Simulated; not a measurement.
CuSi₁₂O₂₄ (charge +1): molecular dynamics (part 1 of 5)

CuSi₁₂O₂₄ (defect cell, 37 atoms in the cell, total charge +1), computed with DFT LDA, scalar-relativistic, plane waves, PAW, PAW set soft_1, no spin polarisation.

The structure derives from an entry of the Crystallography Open Database. It belongs to a series of runs on one base structure; here: dynamics from the start. Figures and captions count atoms from 1; the log counts them from 0 in places.

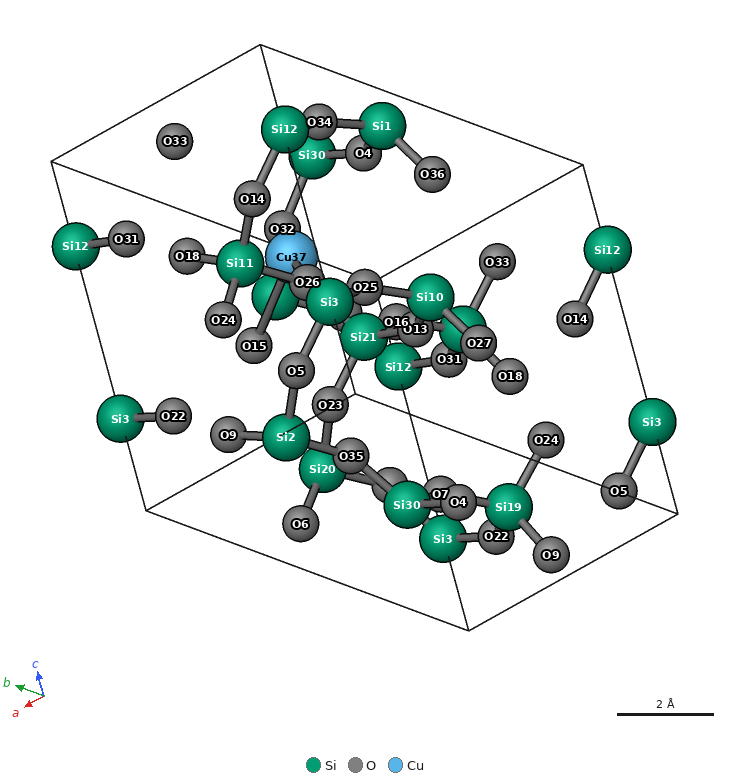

**Figure 1.** The structure as given in the input (ball-and-stick view of the cell of the calculation, seen at an oblique angle; atoms are numbered from 1 in the order of the input).

Summary:

```json
{"quantity": "outcome", "value": "finished"}
{"quantity": "mean temperature over the second half", "value": "1462 K"}
{"quantity": "trajectory", "value": "180 steps, 270 fs"}
{"quantity": "ensemble", "value": "nvt_langevin"}
{"quantity": "temperature in the input", "value": "1500.0 K"}
{"quantity": "time step", "value": "1.5 fs"}
{"quantity": "electrons treated", "value": "210"}
{"quantity": "potential energy (free energy of the electrons) (last step)", "value": "−27225.3644 eV"}
{"quantity": "Fermi energy (last step)", "value": "6.105 eV"}
{"quantity": "largest force (length of the vector) (last step)", "value": "7.198 eV/Å"}
{"quantity": "hardware", "value": "1 thread of Intel Xeon @ 2.50GHz (Skylake/Cascade Lake), 64 GiB of memory available, shared host"}
{"quantity": "wall time", "value": "12 min"}
{"quantity": "peak memory", "value": "0.59 GiB"}
```

Remarks:

The program warns: the PAW datasets were made with another functional. The input asks for low accuracy. The run has no spin polarisation, so a magnetic state may lie lower. The k-point mesh is coarse for a cell of this size, so the results may not be converged. So short a trajectory is not equilibrated. The logged temperature at the start can lie below the typed one, since it is counted over all degrees of freedom.

Input:
```yaml
accuracy: low
crystal:
  lattice:
    - [-2.47545, 4.287605, 5.4285]
    - [4.9509, 0.0, 5.4285]
    - [4.9509, 8.57521, 0.0]
  atoms:
    - { symbol: Si, position: [0.10864286, 0.56552396, 0.95275154] }
    - { symbol: Si, position: [0.40613963, 0.94161388, 0.0313403] }
    - { symbol: Si, position: [0.00105424, 0.00067642, 0.26372533] }
    - { symbol: O, position: [0.32817892, 0.472864, 0.98055978] }
    - { symbol: O, position: [0.18360377, 0.02848894, 0.11791657] }
    - { symbol: O, position: [0.94131217, 0.52722955, 0.10595744] }
    - { symbol: O, position: [0.58676968, 0.31183249, 0.14603362] }
    - { symbol: O, position: [0.92599921, 0.1963986, 0.3243745] }
    - { symbol: O, position: [0.5694846, 1.00159401, 0.07340828] }
    - { symbol: Si, position: [0.0913648, 0.57439166, 0.45296171] }
    - { symbol: Si, position: [0.39554711, 0.94583273, 0.52431088] }
    - { symbol: Si, position: [-0.0007909, -0.0053345, 0.75848697] }
    - { symbol: O, position: [0.31324412, 0.47165338, 0.47230634] }
    - { symbol: O, position: [0.17065956, 0.03036805, 0.60505631] }
    - { symbol: O, position: [0.93871612, 0.5238295, 0.61624844] }
    - { symbol: O, position: [0.5719969, 0.31521716, 0.63354424] }
    - { symbol: O, position: [0.93819928, 0.18327701, 0.82607183] }
    - { symbol: O, position: [0.55426383, 0.98967227, 0.58318428] }
    - { symbol: Si, position: [0.60509776, 0.07386034, 0.19668183] }
    - { symbol: Si, position: [0.9020395, 0.43252886, 0.28203198] }
    - { symbol: Si, position: [0.50031304, 0.50010171, 0.50289512] }
    - { symbol: O, position: [0.82166602, 0.96479195, 0.22347663] }
    - { symbol: O, position: [0.67615635, 0.534001, 0.35611112] }
    - { symbol: O, position: [0.43437599, 0.02474673, 0.34883097] }
    - { symbol: O, position: [0.06816016, 0.81078514, 0.39293257] }
    - { symbol: O, position: [0.43647243, 0.69858938, 0.56862862] }
    - { symbol: O, position: [0.05494478, 0.48145292, 0.34210581] }
    - { symbol: Si, position: [0.59099939, 0.07714185, 0.69961396] }
    - { symbol: Si, position: [0.92446247, 0.41512037, 0.78978064] }
    - { symbol: Si, position: [0.50823878, 0.50162745, 0.024312] }
    - { symbol: O, position: [0.80964303, 0.97132266, 0.72426424] }
    - { symbol: O, position: [0.69360904, 0.51979975, 0.86995069] }
    - { symbol: O, position: [0.42760341, 0.03062087, 0.85510248] }
    - { symbol: O, position: [0.08401946, 0.79971694, 0.87542711] }
    - { symbol: O, position: [0.44658056, 0.70194649, 0.07446595] }
    - { symbol: O, position: [0.08551184, 0.45716879, 0.84372169] }
    - { symbol: Cu, position: [0.5707808, 0.61700589, 0.71504352] }
total_charge: 1
basis:
  ecutwfc: 420.0
kpoints:
  mp_grid: { grid: [1, 1, 1] }
hamiltonian:
  xc: lda
  pseudopotentials: { kind: paw, paw: { folder: soft_1 } }
scf:
  occupations: { method: fermi_dirac, width: 0.02 }
  lower_state_search: "off"
md:
  timestep: 1.5
  n_steps: 180
  ensemble: nvt_langevin
  temperature: 1500.0
  initial_velocities: maxwell_boltzmann
  seed: 924759
  friction: 0.02
```

Command:
```bash
dft run input.yaml --threads 1 --pin off --max-ram 3072MiB --backend cpu --events-out ev --progress --plain --runs-dir out
```

Output:
```
Warning: md: disabling space-group detection — thermal motion breaks the input geometry's symmetry, so no spatial operation reduces the k-mesh or symmetrises the density; time reversal is kept, so that k and −k are solved as one point where they differ and the mesh holds both, and exact exchange and, on two spinor components, a DFT+U term hold to it where the run has them: on two components no moment then forms, and a state that bears one, which a typed moment (crystal.atoms[].spin; refused beside efield: under a hybrid functional) reaches, can lie lower, under hf by electronvolts; crystal.symmetry.detect: false (a key that needs symmetry detection or time reversal refuses this as the deck is read) with time_reversal: false beside it drops time reversal too
Warning: [file] the record states the generating functional pbe (its physics header spells it `PBE`), which answers neither for hamiltonian.xc's functional nor for the lda family's — results may be inconsistent (PPs are generated against a specific XC)
Warning: [file] the record states the generating functional pbe (its physics header spells it `PBE`), which answers neither for hamiltonian.xc's functional nor for the lda family's — results may be inconsistent (PPs are generated against a specific XC)
Warning: [file] the record states the generating functional pbe (its physics header spells it `PBE`), which answers neither for hamiltonian.xc's functional nor for the lda family's — results may be inconsistent (PPs are generated against a specific XC)
Engine: dft, x86_64-unknown-linux-gnu
Pseudopotentials: kind: paw
Pseudopotential: Si, paw, valence charge 4, recommended cutoff 420 eV (normal), [file]
Pseudopotential: O, paw, valence charge 6, recommended cutoff 420 eV (normal), [file]
Pseudopotential: Cu, paw, valence charge 19, recommended cutoff 420 eV (normal), [file]
Functional definition: SPW92
  exchange = slater_x
  correlation = pw_c
Crystal: 37 atoms, lattice volume = 460.934 Å³
Basis set: ecut = 420 eV, 8971 PW (Γ)
Bands: 142, of which v1, the nominal top of the filled ones, is band 105 counted from 1 (104 counted from 0)
Symmetry: 1 space group operations
k-points: 1
Non-local potential: Si, projectors of the file, l = 0: 2, l = 1: 2, l = 2: 1
Non-local potential: O, projectors of the file, l = 0: 2, l = 1: 2, l = 2: 1
Non-local potential: Cu, projectors of the file, l = 0: 3, l = 1: 2, l = 2: 3, l = 3: 1
PAW form: soft (Blöchl's): semilocal exchange-correlation on the pseudo side does not see the compensation charge
PAW frozen core: Si, regenerated for the run's functional, and the local potential with it (the file was generated under x = pbe(κ = 0.804, μ = 0.2195149727645171), c = pbe(β = 0.06672455060314922))
PAW frozen core: O, regenerated for the run's functional, and the local potential with it (the file was generated under x = pbe(κ = 0.804, μ = 0.2195149727645171), c = pbe(β = 0.06672455060314922))
PAW frozen core: Cu, regenerated for the run's functional, and the local potential with it (the file was generated under x = pbe(κ = 0.804, μ = 0.2195149727645171), c = pbe(β = 0.06672455060314922))
PAW one-centre angular grid: Si, 110 points (default); XC on 64 Gauss nodes
PAW one-centre angular grid: O, 110 points (default); XC on 64 Gauss nodes
PAW one-centre angular grid: Cu, 590 points (default); XC on 64 Gauss nodes
Initial density: superposition of atomic densities (chi_scale 0.1, normalization cell, long waves kept (reshape's long-wave potential 0.69 eV rms))
Initial wavefunctions: pseudopotential atomic-orbital guess
Functional: x = slater, c = lda
SCF iter   1: F=—  HF=-27260.698589 eV  |F-HF|=—  |Δ(HF+E_count)|=         —  Δρ=1.49e-1  dr2=8.93e1  ethr=3.10e-3  ⟨swp⟩=6.0  Hψ=630  notcnv=0  defer=13
preconditioner: auto → Resta (q_TF=auto, 2.393 Å⁻¹)  ε∞=2.9  [insulator: Δε(μ)=3.771 eV  Ē_g=17.699 eV  σ=0.020 eV  W_gap=1.00  n_scr=104 (ndim 8)  ℏωp=24.6 eV  f_vac=0.011  D(μ)=0.00/eV (n_scr^D=0)  ε∞_Penn≈2.9]
SCF iter   2: F=—  HF=-27234.875698 eV  |F-HF|=—  |Δ(HF+E_count)|=    2.58e1  Δρ=5.27e-2  dr2=6.39e0  ethr=3.10e-3  ⟨swp⟩=4.0  Hψ=360  notcnv=0  defer=33
SCF iter   3: F=—  HF=-27232.965181 eV  |F-HF|=—  |Δ(HF+E_count)|=    1.91e0  Δρ=3.39e-2  dr2=4.44e0  ethr=3.04e-3  ⟨swp⟩=4.0  Hψ=280  notcnv=0  defer=33
SCF iter   4: F=—  HF=-27232.034338 eV  |F-HF|=—  |Δ(HF+E_count)|=   9.31e-1  Δρ=2.38e-2  dr2=1.26e0  ethr=2.12e-3  ⟨swp⟩=5.0  Hψ=291  notcnv=0  defer=29
SCF iter   5: F=—  HF=-27231.942518 eV  |F-HF|=—  |Δ(HF+E_count)|=   9.18e-2  Δρ=6.39e-3  dr2=1.22e-1  ethr=6.02e-4  ⟨swp⟩=2.0  Hψ=277  notcnv=0  defer=29
SCF iter   6: F=—  HF=-27231.959853 eV  |F-HF|=—  |Δ(HF+E_count)|=   1.73e-2  Δρ=2.88e-3  dr2=2.42e-2  ethr=5.83e-5  ⟨swp⟩=3.0  Hψ=184  notcnv=0  defer=29
SCF iter   7: F=—  HF=-27231.956391 eV  |F-HF|=—  |Δ(HF+E_count)|=   3.46e-3  Δρ=6.64e-4  dr2=1.93e-3  ethr=1.15e-5  ⟨swp⟩=2.0  Hψ=222  notcnv=0  defer=29
SCF iter   8: F=—  HF=-27231.956653 eV  |F-HF|=—  |Δ(HF+E_count)|=   2.62e-4  Δρ=5.39e-4  dr2=8.44e-4  ethr=9.20e-7  ⟨swp⟩=2.0  Hψ=218  notcnv=0  defer=29
SCF iter   9: F=—  HF=-27231.956609 eV  |F-HF|=—  |Δ(HF+E_count)|=   4.38e-5  Δρ=1.25e-4  dr2=5.46e-5  ethr=4.02e-7  ⟨swp⟩=2.0  Hψ=166  notcnv=0  defer=29
SCF iter  10: F=—  HF=-27231.956608 eV  |F-HF|=—  |Δ(HF+E_count)|=   1.41e-6  Δρ=5.83e-5  dr2=1.10e-5  ethr=2.60e-8  ⟨swp⟩=2.0  Hψ=217  notcnv=0  defer=29
SCF iter  11: F=—  HF=-27231.956848 eV  |F-HF|=—  |Δ(HF+E_count)|=   2.40e-4  Δρ=7.94e-6  dr2=2.39e-7  ethr=5.24e-9  ⟨swp⟩=2.0  Hψ=198  notcnv=0  defer=29
SCF iter  12: F=—  HF=-27231.956848 eV  |F-HF|=—  |Δ(HF+E_count)|=   2.96e-8  Δρ=3.71e-6  dr2=5.36e-8  ethr=1.76e-11  ⟨swp⟩=5.0  Hψ=532  notcnv=0
SCF iter  13: F=-27231.956848 eV  HF=-27231.956848 eV  |F-HF|=5.97e-10  |Δ(HF+E_count)|=  7.06e-10  Δρ=1.01e-6  dr2=4.77e-9  ethr=1.76e-11  ⟨swp⟩=4.0  Hψ=439  notcnv=0
SCF 1 converged in 13 iterations: F = -27231.956848 eV  dr2 = 4.77e-9
  greatest PAW one-centre occupation: 1.001 electrons in one spin orbital (limit 2), on the Cu atom at site 36 (counted from 0), in its partial waves of l = 0
md step     0: t =     0.00 fs  T =  1459.5 K  F+E_penalty+E_count = -27231.95684815 eV  E_kin = 6.980040 eV  (13 SCF iters)
Initial density: handed on by an earlier stage of this run
Initial wavefunctions: those handed on with the density
iter 1 solved again at ethr=6.83e-5 eV; its pass at ethr=3.10e-3 eV (dr2=1.43e-1 eV) is discarded
SCF iter   1: F=—  HF=-27231.736098 eV  |F-HF|=—  |Δ(HF+E_count)|=         —  Δρ=5.90e-3  dr2=1.58e-1  ethr=6.83e-5  ⟨swp⟩=8.0  Hψ=757  notcnv=0
preconditioner: auto → Resta (q_TF=auto, 2.393 Å⁻¹)  ε∞=3.3  [insulator: Δε(μ)=3.254 eV  Ē_g=16.159 eV  σ=0.020 eV  W_gap=1.00  n_scr=104 (ndim 8)  ℏωp=24.6 eV  f_vac=0.111  D(μ)=0.00/eV (n_scr^D=0)  ε∞_Penn≈3.3]
SCF iter   2: F=—  HF=-27231.681510 eV  |F-HF|=—  |Δ(HF+E_count)|=   5.46e-2  Δρ=2.66e-3  dr2=3.42e-2  ethr=6.83e-5  ⟨swp⟩=4.0  Hψ=358  notcnv=0
SCF iter   3: F=—  HF=-27231.667871 eV  |F-HF|=—  |Δ(HF+E_count)|=   1.36e-2  Δρ=8.67e-4  dr2=2.54e-3  ethr=1.63e-5  ⟨swp⟩=5.0  Hψ=304  notcnv=0
SCF iter   4: F=—  HF=-27231.667245 eV  |F-HF|=—  |Δ(HF+E_count)|=   6.26e-4  Δρ=2.37e-4  dr2=3.58e-4  ethr=1.21e-6  ⟨swp⟩=2.0  Hψ=228  notcnv=0
SCF iter   5: F=—  HF=-27231.667112 eV  |F-HF|=—  |Δ(HF+E_count)|=   1.33e-4  Δρ=8.01e-5  dr2=3.54e-5  ethr=1.70e-7  ⟨swp⟩=3.0  Hψ=254  notcnv=0
SCF iter   6: F=—  HF=-27231.667372 eV  |F-HF|=—  |Δ(HF+E_count)|=   2.59e-4  Δρ=8.66e-5  dr2=2.15e-5  ethr=1.69e-8  ⟨swp⟩=2.0  Hψ=247  notcnv=0
SCF iter   7: F=—  HF=-27231.667368 eV  |F-HF|=—  |Δ(HF+E_count)|=   3.59e-6  Δρ=4.95e-5  dr2=6.69e-6  ethr=1.03e-8  ⟨swp⟩=2.0  Hψ=247  notcnv=0
SCF iter   8: F=—  HF=-27231.667367 eV  |F-HF|=—  |Δ(HF+E_count)|=   1.33e-6  Δρ=1.01e-5  dr2=3.62e-7  ethr=3.19e-9  ⟨swp⟩=2.0  Hψ=247  notcnv=0
[...]
md step     1: t =     1.50 fs  T =  1397.3 K  F+E_penalty+E_count = -27231.66736666 eV  E_kin = 6.682568 eV  (9 SCF iters)
[... from here on the SCF iterations and repeated set-up lines of each step are left out, up to the last step ...]
md step     2: t =     3.00 fs  T =  1160.2 K  F+E_penalty+E_count = -27230.91151870 eV  E_kin = 5.548891 eV  (9 SCF iters)
md step     3: t =     4.50 fs  T =   992.0 K  F+E_penalty+E_count = -27229.92698019 eV  E_kin = 4.744246 eV  (9 SCF iters)
md step     4: t =     6.00 fs  T =   874.7 K  F+E_penalty+E_count = -27229.00781815 eV  E_kin = 4.183322 eV  (9 SCF iters)
md step     5: t =     7.50 fs  T =   774.4 K  F+E_penalty+E_count = -27228.48594810 eV  E_kin = 3.703813 eV  (8 SCF iters)
md step     6: t =     9.00 fs  T =   822.1 K  F+E_penalty+E_count = -27228.42281974 eV  E_kin = 3.931804 eV  (9 SCF iters)
md step     7: t =    10.50 fs  T =   969.8 K  F+E_penalty+E_count = -27228.63185696 eV  E_kin = 4.638182 eV  (8 SCF iters)
md step     8: t =    12.00 fs  T =  1071.0 K  F+E_penalty+E_count = -27228.85197086 eV  E_kin = 5.122375 eV  (8 SCF iters)
md step     9: t =    13.50 fs  T =  1117.8 K  F+E_penalty+E_count = -27228.80887586 eV  E_kin = 5.346098 eV  (8 SCF iters)
md step    10: t =    15.00 fs  T =   970.5 K  F+E_penalty+E_count = -27228.47302757 eV  E_kin = 4.641567 eV  (9 SCF iters)
md step    11: t =    16.50 fs  T =   820.8 K  F+E_penalty+E_count = -27228.00767410 eV  E_kin = 3.925654 eV  (7 SCF iters)
md step    12: t =    18.00 fs  T =   785.6 K  F+E_penalty+E_count = -27227.62063149 eV  E_kin = 3.757418 eV  (7 SCF iters)
md step    13: t =    19.50 fs  T =   722.7 K  F+E_penalty+E_count = -27227.37075517 eV  E_kin = 3.456263 eV  (8 SCF iters)
md step    14: t =    21.00 fs  T =   756.0 K  F+E_penalty+E_count = -27227.36934621 eV  E_kin = 3.615434 eV  (9 SCF iters)
md step    15: t =    22.50 fs  T =   827.4 K  F+E_penalty+E_count = -27227.62482012 eV  E_kin = 3.957150 eV  (8 SCF iters)
md step    16: t =    24.00 fs  T =   976.5 K  F+E_penalty+E_count = -27227.94185996 eV  E_kin = 4.670274 eV  (8 SCF iters)
md step    17: t =    25.50 fs  T =  1074.5 K  F+E_penalty+E_count = -27228.09954011 eV  E_kin = 5.138800 eV  (8 SCF iters)
md step    18: t =    27.00 fs  T =  1131.3 K  F+E_penalty+E_count = -27228.00732921 eV  E_kin = 5.410724 eV  (8 SCF iters)
md step    19: t =    28.50 fs  T =  1206.8 K  F+E_penalty+E_count = -27227.70291535 eV  E_kin = 5.771631 eV  (8 SCF iters)
md step    20: t =    30.00 fs  T =  1162.1 K  F+E_penalty+E_count = -27227.27472326 eV  E_kin = 5.558008 eV  (9 SCF iters)
md step    21: t =    31.50 fs  T =  1022.6 K  F+E_penalty+E_count = -27226.86325529 eV  E_kin = 4.890590 eV  (8 SCF iters)
md step    22: t =    33.00 fs  T =   936.6 K  F+E_penalty+E_count = -27226.54479924 eV  E_kin = 4.479624 eV  (8 SCF iters)
md step    23: t =    34.50 fs  T =   891.8 K  F+E_penalty+E_count = -27226.30841502 eV  E_kin = 4.265339 eV  (8 SCF iters)
md step    24: t =    36.00 fs  T =   853.2 K  F+E_penalty+E_count = -27226.14045828 eV  E_kin = 4.080757 eV  (8 SCF iters)
md step    25: t =    37.50 fs  T =   810.2 K  F+E_penalty+E_count = -27226.04817310 eV  E_kin = 3.875096 eV  (8 SCF iters)
md step    26: t =    39.00 fs  T =   748.9 K  F+E_penalty+E_count = -27226.04980034 eV  E_kin = 3.581782 eV  (8 SCF iters)
md step    27: t =    40.50 fs  T =   813.3 K  F+E_penalty+E_count = -27226.20134024 eV  E_kin = 3.889494 eV  (8 SCF iters)
md step    28: t =    42.00 fs  T =   870.5 K  F+E_penalty+E_count = -27226.44021406 eV  E_kin = 4.163332 eV  (8 SCF iters)
md step    29: t =    43.50 fs  T =   909.3 K  F+E_penalty+E_count = -27226.71253706 eV  E_kin = 4.348924 eV  (8 SCF iters)
md step    30: t =    45.00 fs  T =  1038.9 K  F+E_penalty+E_count = -27226.96297286 eV  E_kin = 4.968510 eV  (9 SCF iters)
md step    31: t =    46.50 fs  T =  1092.2 K  F+E_penalty+E_count = -27227.05139305 eV  E_kin = 5.223684 eV  (8 SCF iters)
md step    32: t =    48.00 fs  T =  1238.6 K  F+E_penalty+E_count = -27226.95485384 eV  E_kin = 5.923786 eV  (8 SCF iters)
md step    33: t =    49.50 fs  T =  1221.5 K  F+E_penalty+E_count = -27226.75395680 eV  E_kin = 5.841997 eV  (8 SCF iters)
md step    34: t =    51.00 fs  T =  1311.2 K  F+E_penalty+E_count = -27226.53684461 eV  E_kin = 6.271168 eV  (8 SCF iters)
md step    35: t =    52.50 fs  T =  1243.7 K  F+E_penalty+E_count = -27226.34632573 eV  E_kin = 5.948335 eV  (8 SCF iters)
md step    36: t =    54.00 fs  T =  1181.8 K  F+E_penalty+E_count = -27226.19206623 eV  E_kin = 5.652184 eV  (8 SCF iters)
md step    37: t =    55.50 fs  T =  1254.1 K  F+E_penalty+E_count = -27226.08541599 eV  E_kin = 5.998055 eV  (8 SCF iters)
md step    38: t =    57.00 fs  T =  1229.7 K  F+E_penalty+E_count = -27226.08175148 eV  E_kin = 5.880988 eV  (8 SCF iters)
md step    39: t =    58.50 fs  T =  1297.0 K  F+E_penalty+E_count = -27226.22716171 eV  E_kin = 6.203180 eV  (8 SCF iters)
md step    40: t =    60.00 fs  T =  1345.7 K  F+E_penalty+E_count = -27226.48749815 eV  E_kin = 6.435942 eV  (10 SCF iters)
md step    41: t =    61.50 fs  T =  1403.7 K  F+E_penalty+E_count = -27226.75342910 eV  E_kin = 6.713416 eV  (7 SCF iters)
md step    42: t =    63.00 fs  T =  1534.7 K  F+E_penalty+E_count = -27226.85263831 eV  E_kin = 7.340003 eV  (9 SCF iters)
md step    43: t =    64.50 fs  T =  1512.2 K  F+E_penalty+E_count = -27226.68989962 eV  E_kin = 7.232440 eV  (8 SCF iters)
md step    44: t =    66.00 fs  T =  1422.2 K  F+E_penalty+E_count = -27226.39882435 eV  E_kin = 6.801711 eV  (8 SCF iters)
md step    45: t =    67.50 fs  T =  1368.4 K  F+E_penalty+E_count = -27226.17751674 eV  E_kin = 6.544553 eV  (9 SCF iters)
md step    46: t =    69.00 fs  T =  1418.2 K  F+E_penalty+E_count = -27226.05745387 eV  E_kin = 6.782541 eV  (7 SCF iters)
md step    47: t =    70.50 fs  T =  1394.4 K  F+E_penalty+E_count = -27225.93640724 eV  E_kin = 6.668716 eV  (8 SCF iters)
md step    48: t =    72.00 fs  T =  1428.0 K  F+E_penalty+E_count = -27225.84153709 eV  E_kin = 6.829374 eV  (8 SCF iters)
md step    49: t =    73.50 fs  T =  1427.5 K  F+E_penalty+E_count = -27225.72823449 eV  E_kin = 6.827179 eV  (8 SCF iters)
md step    50: t =    75.00 fs  T =  1495.6 K  F+E_penalty+E_count = -27225.62243208 eV  E_kin = 7.152898 eV  (9 SCF iters)
md step    51: t =    76.50 fs  T =  1474.7 K  F+E_penalty+E_count = -27225.67788733 eV  E_kin = 7.053128 eV  (7 SCF iters)
md step    52: t =    78.00 fs  T =  1345.5 K  F+E_penalty+E_count = -27225.85151958 eV  E_kin = 6.435029 eV  (8 SCF iters)
md step    53: t =    79.50 fs  T =  1368.1 K  F+E_penalty+E_count = -27226.06200536 eV  E_kin = 6.542928 eV  (8 SCF iters)
md step    54: t =    81.00 fs  T =  1474.3 K  F+E_penalty+E_count = -27226.21802424 eV  E_kin = 7.050906 eV  (8 SCF iters)
md step    55: t =    82.50 fs  T =  1496.2 K  F+E_penalty+E_count = -27226.13052712 eV  E_kin = 7.155987 eV  (8 SCF iters)
md step    56: t =    84.00 fs  T =  1438.1 K  F+E_penalty+E_count = -27225.90078318 eV  E_kin = 6.877796 eV  (8 SCF iters)
md step    57: t =    85.50 fs  T =  1347.3 K  F+E_penalty+E_count = -27225.70113415 eV  E_kin = 6.443501 eV  (8 SCF iters)
md step    58: t =    87.00 fs  T =  1359.0 K  F+E_penalty+E_count = -27225.60425204 eV  E_kin = 6.499440 eV  (8 SCF iters)
md step    59: t =    88.50 fs  T =  1407.0 K  F+E_penalty+E_count = -27225.66135650 eV  E_kin = 6.729333 eV  (8 SCF iters)
md step    60: t =    90.00 fs  T =  1466.1 K  F+E_penalty+E_count = -27225.82617068 eV  E_kin = 7.011995 eV  (10 SCF iters)
```
